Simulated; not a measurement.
# Co_B in BP (F-43m), charge 0

Wanted: the geometry of Co_B at charge 0 in BP (F-43m), and the states that it brings. We take a cell of 54 host atoms with 1 B taken out and 1 Co put in.

Method: plane-wave PAW DFT, r2SCAN; relaxation and single points of a defect supercell.

### 1. The starting structure

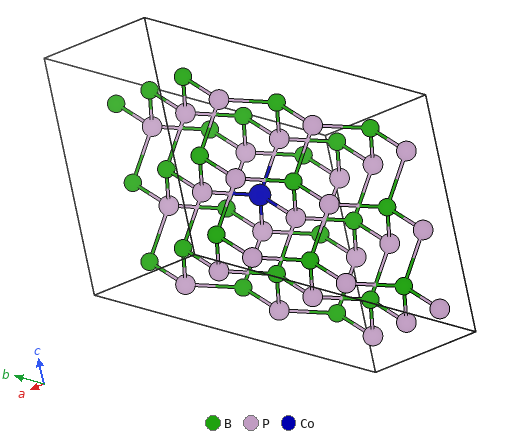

The starting structure, seen from a free direction (boron green, phosphorus pink, cobalt blue).

The cell holds 54 atoms: 26 B, 27 P and 1 Co. Its edges and angles: a = 9.623 Å, b = 9.623 Å, c = 9.623 Å, α = 60.0°, β = 60.0°, γ = 60.0°. It derives from BP (space group F-43m). Nearest the centre at fractional (0.667, 0.333, 0.667): Co47 at 0.00 Å, P22 at 1.96 Å, P40 at 1.96 Å, P24 at 1.96 Å, P28 at 1.96 Å, B41 at 3.21 Å, B35 at 3.21 Å, B29 at 3.21 Å.

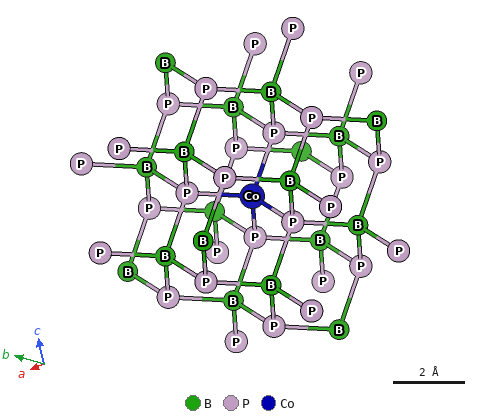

The atoms within 5 Å of the centre.

Known beforehand: the electronic dielectric constant, 9.31, and the static one, 9.42, computed on the host (DFPT, PBEsol, on the r2SCAN cell), and a cell off the functional's own equilibrium shifts the ionic part.

The cell's shortest repeat is 9.6 Å.

Spin is on, and the cell's moment is fixed at 4 μB.

### 2. Geometry, r2SCAN

Each atom starts 0.05 Å or so off its site in a random direction: a symmetric start keeps its symmetry, and would miss off-centre moves and Jahn–Teller distortions. Forces are taken on a 2×2×2 shifted mesh. The moment is locked at 4 μB to get this spin state; other moments, where tried, are runs of their own.

File q0_M4.relax/input.yaml:

```yaml
crystal:
  lattice:
    - [0.0, 6.80455623, 6.80455623]
    - [6.80455623, 0.0, 6.80455623]
    - [6.80455623, 6.80455623, 0.0]
  atoms:
    - { symbol: B, position: [0.0, 0.0, 0.0] }
    - { symbol: P, position: [0.25, 0.25, 0.25] }
    - { symbol: B, position: [0.0, 0.0, 0.33333333] }
    - { symbol: P, position: [0.25, 0.25, 0.58333333] }
    - { symbol: B, position: [0.0, 0.0, 0.66666667] }
    - { symbol: P, position: [0.25, 0.25, 0.91666667] }
    - { symbol: B, position: [0.0, 0.33333333, 0.0] }
    - { symbol: P, position: [0.25, 0.58333333, 0.25] }
    - { symbol: B, position: [0.0, 0.33333333, 0.33333333] }
    - { symbol: P, position: [0.25, 0.58333333, 0.58333333] }
    - { symbol: B, position: [0.0, 0.33333333, 0.66666667] }
    - { symbol: P, position: [0.25, 0.58333333, 0.91666667] }
    - { symbol: B, position: [0.0, 0.66666667, 0.0] }
    - { symbol: P, position: [0.25, 0.91666667, 0.25] }
    - { symbol: B, position: [0.0, 0.66666667, 0.33333333] }
    - { symbol: P, position: [0.25, 0.91666667, 0.58333333] }
    - { symbol: B, position: [0.0, 0.66666667, 0.66666667] }
    - { symbol: P, position: [0.25, 0.91666667, 0.91666667] }
    - { symbol: B, position: [0.33333333, 0.0, 0.0] }
    - { symbol: P, position: [0.58333333, 0.25, 0.25] }
    - { symbol: B, position: [0.33333333, 0.0, 0.33333333] }
    - { symbol: P, position: [0.58333333, 0.25, 0.58333333] }
    - { symbol: B, position: [0.33333333, 0.0, 0.66666667] }
    - { symbol: P, position: [0.58333333, 0.25, 0.91666667] }
    - { symbol: B, position: [0.33333333, 0.33333333, 0.0] }
    - { symbol: P, position: [0.58333333, 0.58333333, 0.25] }
    - { symbol: B, position: [0.33333333, 0.33333333, 0.33333333] }
    - { symbol: P, position: [0.58333333, 0.58333333, 0.58333333] }
    - { symbol: B, position: [0.33333333, 0.33333333, 0.66666667] }
    - { symbol: P, position: [0.58333333, 0.58333333, 0.91666667] }
    - { symbol: B, position: [0.33333333, 0.66666667, 0.0] }
    - { symbol: P, position: [0.58333333, 0.91666667, 0.25] }
    - { symbol: B, position: [0.33333333, 0.66666667, 0.33333333] }
    - { symbol: P, position: [0.58333333, 0.91666667, 0.58333333] }
    - { symbol: B, position: [0.33333333, 0.66666667, 0.66666667] }
    - { symbol: P, position: [0.58333333, 0.91666667, 0.91666667] }
    - { symbol: B, position: [0.66666667, 0.0, 0.0] }
    - { symbol: P, position: [0.91666667, 0.25, 0.25] }
    - { symbol: B, position: [0.66666667, 0.0, 0.33333333] }
    - { symbol: P, position: [0.91666667, 0.25, 0.58333333] }
    - { symbol: B, position: [0.66666667, 0.0, 0.66666667] }
    - { symbol: P, position: [0.91666667, 0.25, 0.91666667] }
    - { symbol: B, position: [0.66666667, 0.33333333, 0.0] }
    - { symbol: P, position: [0.91666667, 0.58333333, 0.25] }
    - { symbol: B, position: [0.66666667, 0.33333333, 0.33333333] }
    - { symbol: P, position: [0.91666667, 0.58333333, 0.58333333] }
    - { symbol: Co, position: [0.66666667, 0.33333333, 0.66666667], spin: 4.0 }
    - { symbol: P, position: [0.91666667, 0.58333333, 0.91666667] }
    - { symbol: B, position: [0.66666667, 0.66666667, 0.0] }
    - { symbol: P, position: [0.91666667, 0.91666667, 0.25] }
    - { symbol: B, position: [0.66666667, 0.66666667, 0.33333333] }
    - { symbol: P, position: [0.91666667, 0.91666667, 0.58333333] }
    - { symbol: B, position: [0.66666667, 0.66666667, 0.66666667] }
    - { symbol: P, position: [0.91666667, 0.91666667, 0.91666667] }
  host:
    repeats: [3, 3, 3]
    atoms:
      - { symbol: B, position: [0.0, 0.0, 0.0] }
      - { symbol: P, position: [0.75, 0.75, 0.75] }
basis:
  ecutwfc: 500
  xc_grid: 2
hamiltonian:
  xc: r2scan
  pseudopotentials: { kind: paw, paw: { folder: soft_1 } }
kpoints:
  mp_grid: { grid: [2, 2, 2], shift: [0.5, 0.5, 0.5] }
magnetization:
  spin_polarized: true
  initial_magnetization: 4
  spin_locking: { lock_magnetization: hard }
scf:
  occupations: { method: fixed }
  max_iter: 80
output:
  forces: true
  charged_corrections:
    epsilon: 9.31
    static_epsilon: 9.42
    defect_position: [0.666667, 0.333333, 0.666667]
relax:
  f_tol: 0.02
  max_steps: 80
  random_displacement: { amplitude: 0.05, seed: 3927 }
checkpoint:
  write: "../q0_M4.relax.run"
  compress: false
  write_wavefunctions: true
  write_every: 100000
```

Launch:

```bash
dft run input.yaml --threads 4 --pin off --max-ram 7536MiB --backend cpu --events-out ev --progress --plain --runs-dir out
```

Numbers of over 12 decimals in the logs are rounded to 6 here.

Output:

```text
[... repeated set-up lines and file paths are left out, and long positions are rounded to six places ...]
Warning: This run holds its total moment fixed (magnetization.spin_locking.lock_magnetization: hard) and mixes its density by anderson or broyden (scf.mixing.algorithm, typed or taken by auto). [...]
Engine: dft, aarch64-unknown-linux-gnu
Pseudopotentials: kind: paw
Pseudopotential: B, paw, valence charge 3, recommended cutoff 500 eV (meta_gga), soft_1/B.paw
Pseudopotential: P, paw, valence charge 5, recommended cutoff 500 eV (meta_gga), soft_1/P.paw
Pseudopotential: Co, paw, valence charge 17, recommended cutoff 500 eV (meta_gga), soft_1/Co.paw
Functional definition: r2SCAN
  parameter k0 = 0.174
  parameter k1 = 0.065
  parameter a1 = 4.9479
  exchange = r2scan_x(k0 = k0, k1 = k1, a1 = a1)
  correlation = r2scan_c
Crystal: 54 atoms, lattice volume = 630.129 Å³
Basis set: ecut = 500 eV, 16049 PW (Γ), exchange–correlation on 144×144×144 points (8 copies of the dense FFT grid, shifted against one another)
Bands: 171, of which v1, the nominal top of the filled ones, is band 115 counted from 1 (114 counted from 0)
Symmetry: 1 space group operations
k-points: 4 of 8 (time reversal used)
Non-local potential: B, projectors of the file, l = 0: 2, l = 1: 2, l = 2: 1
Non-local potential: P, projectors of the file, l = 0: 2, l = 1: 2, l = 2: 1
Non-local potential: Co, projectors of the file, l = 0: 3, l = 1: 2, l = 2: 3, l = 3: 1
PAW form: soft (Blöchl's): semilocal exchange-correlation on the pseudo side does not see the compensation charge
PAW frozen core: B, regenerated for the run's functional (the file was generated under x = pbe(κ = 0.804, μ = 0.219515), c = pbe(β = 0.066725))
PAW frozen core: P, regenerated for the run's functional (the file was generated under x = pbe(κ = 0.804, μ = 0.219515), c = pbe(β = 0.066725))
PAW frozen core: Co, regenerated for the run's functional (the file was generated under x = pbe(κ = 0.804, μ = 0.219515), c = pbe(β = 0.066725))
PAW one-centre angular grid: B, 302 points (default); XC on 223 of its mesh's 2233 points in the sphere
PAW one-centre angular grid: P, 302 points (default); XC on 160 Gauss nodes
PAW one-centre angular grid: Co, 590 points (default); XC on 160 Gauss nodes
Initial density: superposition of atomic densities (chi_scale 0.1, normalization cell)
Starting moments: Σ|m| = 4 μB on 1 of 54 sites
Initial wavefunctions: pseudopotential atomic-orbital guess
Functional: x = r2scan, c = r2scan; τ floored in thin density (d = 2e-4 eV/Å³)
SCF iter   1: F=—  HF=-29727.279779 eV  |F-HF|=—  |Δ(HF+E_count)|=         —  Δρ=6.61e-2 (↑4.96e-2 ↓6.61e-2)  dr2=5.33e1  dr2_τ=1.47e0  dr2_m=8.64e0  M=4.000 μB ∫|m|=4.001 μB  β_m=1.20  ethr=3.10e-3  ⟨swp⟩=5.8  Hψ=5039  notcnv=0  defer=395
preconditioner: auto → Resta (q_TF=auto, 2.306 Å⁻¹)  ε∞=4.7  [insulator: Δε(μ)=0.152 eV  Ē_g=11.508 eV  n_scr=136 (ndim 8)  ℏωp=22.0 eV  f_vac=0.000  ε∞_Penn≈4.7]
spin=Collinear: Resta preconditioning applied to the charge; magnetization (m = ρ↑ − ρ↓) channel mixes plain (no charge-response kernel on spin).
SCF iter   2: F=—  HF=-29719.205790 eV  |F-HF|=—  |Δ(HF+E_count)|=    8.07e0  Δρ=4.32e-2 (↑2.95e-2 ↓4.32e-2)  dr2=2.53e1  dr2_τ=7.67e-2  dr2_m=1.70e0  M=4.000 μB ∫|m|=4.127 μB  β_m=1.20  ethr=3.10e-3  ⟨swp⟩=3.5  Hψ=2426  notcnv=0  defer=424  κ⁻¹=1.0e0(r=1)
SCF iter   3: F=—  HF=-29720.860050 eV  |F-HF|=—  |Δ(HF+E_count)|=    1.65e0  Δρ=3.84e-2 (↑2.19e-2 ↓3.84e-2)  dr2=1.92e1  dr2_τ=4.41e-2  dr2_m=1.47e0  M=4.000 μB ∫|m|=4.041 μB  β_m=1.20  ethr=3.10e-3  ⟨swp⟩=3.0  Hψ=2078  notcnv=0  defer=406  κ⁻¹=1.2e-1(r=2)
SCF iter   4: F=—  HF=-29719.188780 eV  |F-HF|=—  |Δ(HF+E_count)|=    1.67e0  Δρ=1.16e-2 (↑1.05e-2 ↓1.16e-2)  dr2=2.60e0  dr2_τ=1.21e-2  dr2_m=9.34e-3  M=4.000 μB ∫|m|=4.092 μB  β_m=1.20  ethr=3.10e-3  ⟨swp⟩=3.5  Hψ=2587  notcnv=0  defer=420  κ⁻¹=3.6e-2(r=3)
SCF iter   5: F=—  HF=-29719.244713 eV  |F-HF|=—  |Δ(HF+E_count)|=   5.59e-2  Δρ=7.69e-3 (↑4.74e-3 ↓7.69e-3)  dr2=9.58e-1  dr2_τ=2.07e-3  dr2_m=4.99e-2  M=4.000 μB ∫|m|=4.046 μB  β_m=1.20  ethr=1.13e-3  ⟨swp⟩=2.5  Hψ=1692  notcnv=0  defer=429  κ⁻¹=2.1e-3(r=4)
SCF iter   6: F=—  HF=-29719.305392 eV  |F-HF|=—  |Δ(HF+E_count)|=   6.07e-2  Δρ=3.49e-3 (↑1.87e-3 ↓3.49e-3)  dr2=1.37e-1  dr2_τ=5.86e-4  dr2_m=8.36e-3  M=4.000 μB ∫|m|=4.048 μB  β_m=1.20  ethr=4.16e-4  ⟨swp⟩=2.5  Hψ=1740  notcnv=0  defer=431  κ⁻¹=7.0e-4(r=5)
SCF iter   7: F=—  HF=-29719.356886 eV  |F-HF|=—  |Δ(HF+E_count)|=   5.15e-2  Δρ=8.13e-4 (↑8.13e-4 ↓7.45e-4)  dr2=8.28e-3  dr2_τ=2.12e-4  dr2_m=9.03e-5  M=4.000 μB ∫|m|=4.047 μB  β_m=1.20  ethr=5.97e-5  ⟨swp⟩=2.5  Hψ=2076  notcnv=0  defer=432  κ⁻¹=3.7e-5(r=6)
SCF iter   8: F=—  HF=-29719.365858 eV  |F-HF|=—  |Δ(HF+E_count)|=   8.97e-3  Δρ=5.05e-4 (↑5.05e-4 ↓4.64e-4)  dr2=3.12e-3  dr2_τ=5.87e-5  dr2_m=4.30e-5  M=4.000 μB ∫|m|=4.049 μB  β_m=1.20  ethr=3.60e-6  ⟨swp⟩=2.1  Hψ=2166  notcnv=0  defer=432  κ⁻¹=1.4e-5(r=7)
SCF iter   9: F=—  HF=-29719.369736 eV  |F-HF|=—  |Δ(HF+E_count)|=   3.88e-3  Δρ=1.88e-4 (↑1.11e-4 ↓1.88e-4)  dr2=6.01e-4  dr2_τ=2.39e-6  dr2_m=2.87e-5  M=4.000 μB ∫|m|=4.048 μB  β_m=1.20  ethr=1.36e-6  ⟨swp⟩=2.1  Hψ=1908  notcnv=0  defer=432  κ⁻¹=1.9e-6(r=8)
SCF iter  10: F=—  HF=-29719.370157 eV  |F-HF|=—  |Δ(HF+E_count)|=   4.20e-4  Δρ=1.42e-4 (↑4.69e-5 ↓1.42e-4)  dr2=2.31e-4  dr2_τ=4.88e-7  dr2_m=3.08e-5  M=4.000 μB ∫|m|=4.048 μB  β_m=1.20  ethr=2.61e-7  ⟨swp⟩=2.0  Hψ=1890  notcnv=0  defer=432  κ⁻¹=1.0e-6(r=8)
SCF iter  11: F=—  HF=-29719.370207 eV  |F-HF|=—  |Δ(HF+E_count)|=   5.04e-5  Δρ=6.22e-5 (↑1.92e-5 ↓6.22e-5)  dr2=3.73e-5  dr2_τ=3.35e-7  dr2_m=5.45e-6  M=4.000 μB ∫|m|=4.047 μB  β_m=1.20  ethr=1.00e-7  ⟨swp⟩=2.4  Hψ=1898  notcnv=0  defer=432  κ⁻¹=3.9e-7(r=8)
SCF iter  12: F=—  HF=-29719.370211 eV  |F-HF|=—  |Δ(HF+E_count)|=   4.00e-6  Δρ=3.69e-5 (↑1.24e-5 ↓3.69e-5)  dr2=1.51e-5  dr2_τ=8.96e-8  dr2_m=1.16e-6  M=4.000 μB ∫|m|=4.048 μB  β_m=1.20  ethr=4.35e-9  ⟨swp⟩=4.5  Hψ=4195  notcnv=0  κ⁻¹=2.6e-7(r=8)
SCF iter  13: F=-29719.370217 eV  HF=-29719.370215 eV  |F-HF|=1.47e-6  |Δ(HF+E_count)|=   4.27e-6  Δρ=1.34e-5 (↑5.78e-6 ↓1.34e-5)  dr2=1.34e-6  dr2_τ=1.47e-8  dr2_m=3.38e-7  M=4.000 μB ∫|m|=4.048 μB  ethr=4.35e-9  ⟨swp⟩=3.9  Hψ=3426  notcnv=0
SCF 1 converged in 13 iterations: F = -29719.370217 eV  dr2 = 1.34e-6
  greatest PAW one-centre occupation: 1.002 electrons in one spin orbital (limit 2), on the Co atom at site 46 (counted from 0), in its partial waves of l = 1
[...]
SCF iter   3: F=—  HF=-29721.703368 eV  |F-HF|=—  |Δ(HF+E_count)|=   4.76e-7  Δρ=2.70e-5 (↑1.58e-5 ↓2.70e-5)  dr2=7.86e-6  dr2_τ=1.91e-8  dr2_m=5.39e-7  M=4.000 μB ∫|m|=4.039 μB  β_m=1.20  ethr=4.47e-9  ⟨swp⟩=2.0  Hψ=1886  notcnv=0  defer=412  κ⁻¹=2.2e-1(r=2)
SCF iter   4: F=—  HF=-29721.703367 eV  |F-HF|=—  |Δ(HF+E_count)|=   2.03e-7  Δρ=1.71e-5 (↑1.21e-5 ↓1.71e-5)  dr2=2.62e-6  dr2_τ=1.11e-8  dr2_m=1.56e-7  M=4.000 μB ∫|m|=4.039 μB  β_m=1.20  ethr=3.42e-9  ⟨swp⟩=2.0  Hψ=1594  notcnv=0  defer=412  κ⁻¹=7.0e-2(r=3)
SCF iter   5: F=—  HF=-29721.703368 eV  |F-HF|=—  |Δ(HF+E_count)|=   8.97e-7  Δρ=1.21e-5 (↑8.12e-6 ↓1.21e-5)  dr2=7.28e-7  dr2_τ=5.53e-9  dr2_m=3.94e-8  M=4.000 μB ∫|m|=4.039 μB  β_m=1.20  ethr=1.14e-9  ⟨swp⟩=2.4  Hψ=1899  notcnv=0  defer=412  κ⁻¹=5.5e-3(r=4)
SCF iter   6: F=—  HF=-29721.703369 eV  |F-HF|=—  |Δ(HF+E_count)|=   8.47e-7  Δρ=1.09e-5 (↑6.92e-6 ↓1.09e-5)  dr2=5.42e-7  dr2_τ=4.04e-9  dr2_m=2.55e-8  M=4.000 μB ∫|m|=4.039 μB  β_m=1.20  ethr=3.17e-10  ⟨swp⟩=2.1  Hψ=1897  notcnv=0  defer=412  κ⁻¹=1.3e-3(r=5)
SCF iter   7: F=—  HF=-29721.703371 eV  |F-HF|=—  |Δ(HF+E_count)|=   1.40e-6  Δρ=9.86e-6 (↑5.81e-6 ↓9.86e-6)  dr2=4.49e-7  dr2_τ=2.84e-9  dr2_m=2.62e-8  M=4.000 μB ∫|m|=4.039 μB  β_m=1.20  ethr=2.36e-10  ⟨swp⟩=2.5  Hψ=1902  notcnv=0  defer=412  κ⁻¹=2.7e-4(r=6)
SCF iter   8: F=—  HF=-29721.703373 eV  |F-HF|=—  |Δ(HF+E_count)|=   2.16e-6  Δρ=8.90e-6 (↑4.95e-6 ↓8.90e-6)  dr2=3.57e-7  dr2_τ=2.15e-9  dr2_m=2.39e-8  M=4.000 μB ∫|m|=4.039 μB  β_m=1.20  ethr=1.95e-10  ⟨swp⟩=3.0  Hψ=2427  notcnv=0  defer=412  κ⁻¹=1.7e-4(r=7)
SCF iter   9: F=—  HF=-29721.703375 eV  |F-HF|=—  |Δ(HF+E_count)|=   2.47e-6  Δρ=8.10e-6 (↑4.50e-6 ↓8.10e-6)  dr2=3.09e-7  dr2_τ=1.72e-9  dr2_m=2.05e-8  M=4.000 μB ∫|m|=4.039 μB  β_m=1.20  ethr=1.55e-10  ⟨swp⟩=3.5  Hψ=2821  notcnv=0  defer=412  κ⁻¹=1.2e-4(r=8)
SCF iter  10: F=—  HF=-29721.703380 eV  |F-HF|=—  |Δ(HF+E_count)|=   4.51e-6  Δρ=6.11e-6 (↑3.89e-6 ↓6.11e-6)  dr2=2.31e-7  dr2_τ=1.01e-9  dr2_m=9.35e-9  M=4.000 μB ∫|m|=4.039 μB  β_m=1.20  ethr=1.34e-10  ⟨swp⟩=4.4  Hψ=3008  notcnv=0  defer=413  κ⁻¹=4.5e-5(r=8)
SCF iter  11: F=-29721.703383 eV  HF=-29721.703383 eV  |F-HF|=6.35e-8  |Δ(HF+E_count)|=   3.05e-6  Δρ=2.52e-6 (↑1.81e-6 ↓2.52e-6)  dr2=5.87e-8  dr2_τ=2.41e-10  dr2_m=2.10e-9  M=4.000 μB ∫|m|=4.039 μB  ethr=4.35e-11  ⟨swp⟩=3.0  Hψ=5711  notcnv=0
SCF 11 converged in 11 iterations: F = -29721.703383 eV  dr2 = 5.87e-8
relax step  11: F+E_penalty+E_count = -29721.70338285 eV  Δ(F+E_penalty+E_count) = -5.217e-6 eV  max|allowed force component| = 1.800e-3 eV/Å  Δτ_max = 0.0007 Å  (11 SCF iters, accepted)
NSCF: frozen V_eff on 4 k-points
the band table was solved once a step of the walk had ended and its energy, with any forces and stress, was formed, with the checks that follow a solve (8237 applications of the Hamiltonian). They found nothing against the state; [...]
iter 1 solved again at ethr=2.57e-11 eV; its pass at ethr=3.10e-3 eV (dr2=5.91e-8 eV) is discarded
SCF iter   1: F=—  HF=-29721.703383 eV  |F-HF|=—  |Δ(HF+E_count)|=         —  Δρ=2.52e-6 (↑1.81e-6 ↓2.52e-6)  dr2=5.87e-8  dr2_τ=2.41e-10  dr2_m=2.10e-9  M=4.000 μB ∫|m|=4.039 μB  β_m=1.20  ethr=2.57e-11  ⟨swp⟩=1.0  Hψ=3808  notcnv=0
SCF iter   2: F=-29721.703383 eV  HF=-29721.703383 eV  |F-HF|=4.99e-8  |Δ(HF+E_count)|=   4.28e-8  Δρ=2.85e-6 (↑1.55e-6 ↓2.85e-6)  dr2=4.66e-8  dr2_τ=2.07e-10  dr2_m=4.32e-9  M=4.000 μB ∫|m|=4.039 μB  ethr=2.55e-11  ⟨swp⟩=4.0  Hψ=3371  notcnv=0
SCF 12 converged in 2 iterations: F = -29721.703383 eV  dr2 = 4.66e-8
NSCF: frozen V_eff on 4 k-points
the band table was solved once a step of the walk had ended and its energy, with any forces and stress, was formed, with the checks that follow a solve (5148 applications of the Hamiltonian). They found nothing against the state; [...]
SCF converged after 2 iterations
Stability not checked: this state was not tested for a lower state beside it, because the mixer in use, unlike msr1, does not test its closes by its own steps (another_mixer; see scf.mixing.algorithm and scf.lower_state_search)
Magnetization: 4.0000 μB (117.0000 up, 113.0000 down)
Absolute magnetization: 4.0404 μB (∫|ρ↑−ρ↓|, with the PAW one-centre terms)
Spin contamination: 0.0298 ħ² per cell (⟨S²⟩ above its minimum at these occupations)
Per-site moments (μB) at R_I (Å): [(0.00572699, 0.808984), (0.024158, 0.800829), (0.00501507, 0.808804), [... 51 left out ...]
Free energy (F): -29721.703383 eV
Harris-Foulkes:  -29721.703383 eV  (|F-HF|=4.99e-8)
Internal energy: -29721.703383 eV  (E = F + TS)
E sigma→0 (E₀):  -29721.703383 eV
Fermi energy:    9.575871 (↑ 10.140267, ↓ 8.947863) eV
--- Per-component energies (eV) ---
  E_band       = 121.276809
  E_kinetic    = 3515.550054
  E_local      = -6595.697714  (includes V_loc(G=0)·N_el)
  E_nonlocal   = 1482.552460
  E_hartree    = 2735.297264
  E_xc         = -2800.126936
  E_vxc        = -3037.127074  (∫ρ·V_xc dr)
  E_paw        = -18937.455328  (= ΣΔE_a)
  E_vpaw       = -856.145493  (= ΣTr[D̂ρ^β])
  E_aug_tail   = -0.000068  (compensation charges beyond the density's cutoff)
  E_vtau       = 141.562105  (kinetic-family band-sum trace: ∫τ·v_τ [+ j·A + Jᵃ·Aᵃ] dr)
  E_ewald      = -9118.595670
  E_core_change = -3.227444  (= ΣΔE_core)
  E_smearing   = -0.000000  (= −TS)
  E_closure    = 0.000000  (closes the sum)
  Σ components = -29721.703383   (vs F -29721.703383, Δ=0.00e0)
--- Forces (eV/Å), atoms counted from 1 ---
  atom   1  B      0.00089466    -0.00064143     0.00010431
  atom   2  P     -0.00023839    -0.00018911    -0.00064750
  [... 19 atoms left out ...]
  atom  22  P     -0.00111774    -0.00041035    -0.00094790
  [... 1 atom left out ...]
  atom  24  P      0.00047881     0.00145057    -0.00178599
  atom  25  B      0.00029220    -0.00055974     0.00069676
  [... 2 atoms left out ...]
  atom  28  P      0.00011804    -0.00073569     0.00114035
  atom  29  B     -0.00002196    -0.00060956     0.00032795
  [... 5 atoms left out ...]
  atom  35  B     -0.00008823     0.00009804     0.00002997
  [... 4 atoms left out ...]
  atom  40  P     -0.00150966    -0.00020251     0.00076251
  atom  41  B      0.00064010    -0.00039322     0.00069754
  [... 3 atoms left out ...]
  atom  45  B      0.00035339    -0.00046041     0.00006364
  [... 1 atom left out ...]
  atom  47  Co     0.00052395    -0.00069093    -0.00007843
  [... 7 atoms left out ...]
  max |Σ_I F_I| component: 4.38e-3 eV/Å
--- Band table (eV; the first three rows and the last of 8) ---
  k-point 0 ↑: bands = ["-90.6772", "-52.7890", "-52.7631", "-52.0943", [... 163 left out ...] "15.7757", "16.0011", "16.0060", "16.0148"]
  k-point 1 ↑: bands = ["-90.6772", "-52.7890", "-52.7631", "-52.0943", [... 163 left out ...] "15.8021", "15.9878", "16.0324", "16.0522"]
  [... further k-points left out ...]
--- Relaxed structure (11 steps of the walk, 11 accepted, 0 SCFs on fresh bases) ---
  F+E_penalty+E_count = -29721.70338285 eV   max|allowed force component| = 1.800e-3 eV/Å
  atoms:
    - { symbol: B, position: [-0.000239, -0.000348, 0.001214] }
    - { symbol: P, position: [0.249476, 0.250401, 0.250523] }
    [... 19 atoms left out ...]
    - { symbol: P, position: [0.576689, 0.243370, 0.576624] }
    [... 1 atom left out ...]
    - { symbol: P, position: [0.577613, 0.244338, 0.935772] }
    - { symbol: B, position: [0.330704, 0.333372, 0.003441] }
    [... 2 atoms left out ...]
    - { symbol: P, position: [0.576117, 0.602029, 0.579271] }
    - { symbol: B, position: [0.330386, 0.333145, 0.667449] }
    [... 5 atoms left out ...]
    - { symbol: B, position: [0.330473, 0.670258, 0.667305] }
    [... 4 atoms left out ...]
    - { symbol: P, position: [0.935346, 0.242819, 0.579254] }
    - { symbol: B, position: [0.666447, -0.002934, 0.667442] }
    [... 3 atoms left out ...]
    - { symbol: B, position: [0.665900, 0.332593, 0.331400] }
    [... 1 atom left out ...]
    - { symbol: Co, position: [0.666036, 0.332715, 0.665802] }
    [... 7 atoms left out ...]
```

The job ended after 14 min (4 threads of Arm Neoverse V1, shared host; peak memory 3.8 GiB; 55 min of CPU time).

(Continued in part 2 of 2.)

[Logs are printed without paths, hosts, clocks, repeated set-up lines and the standing remarks that a program may print on its own settings, such as how far it seeks lower states.]

[Hosts, paths, dates, database ids (printed as entryN), source tags and the programs' standing remarks are cut or masked in the printed files.]

[A defect's name tells the site on which it was built; relaxed atoms can leave that site.]

[For some hosts the program warned that the k-mesh of the response run may be too coarse for force constants and the static dielectric constant; such warnings are not shown here.]
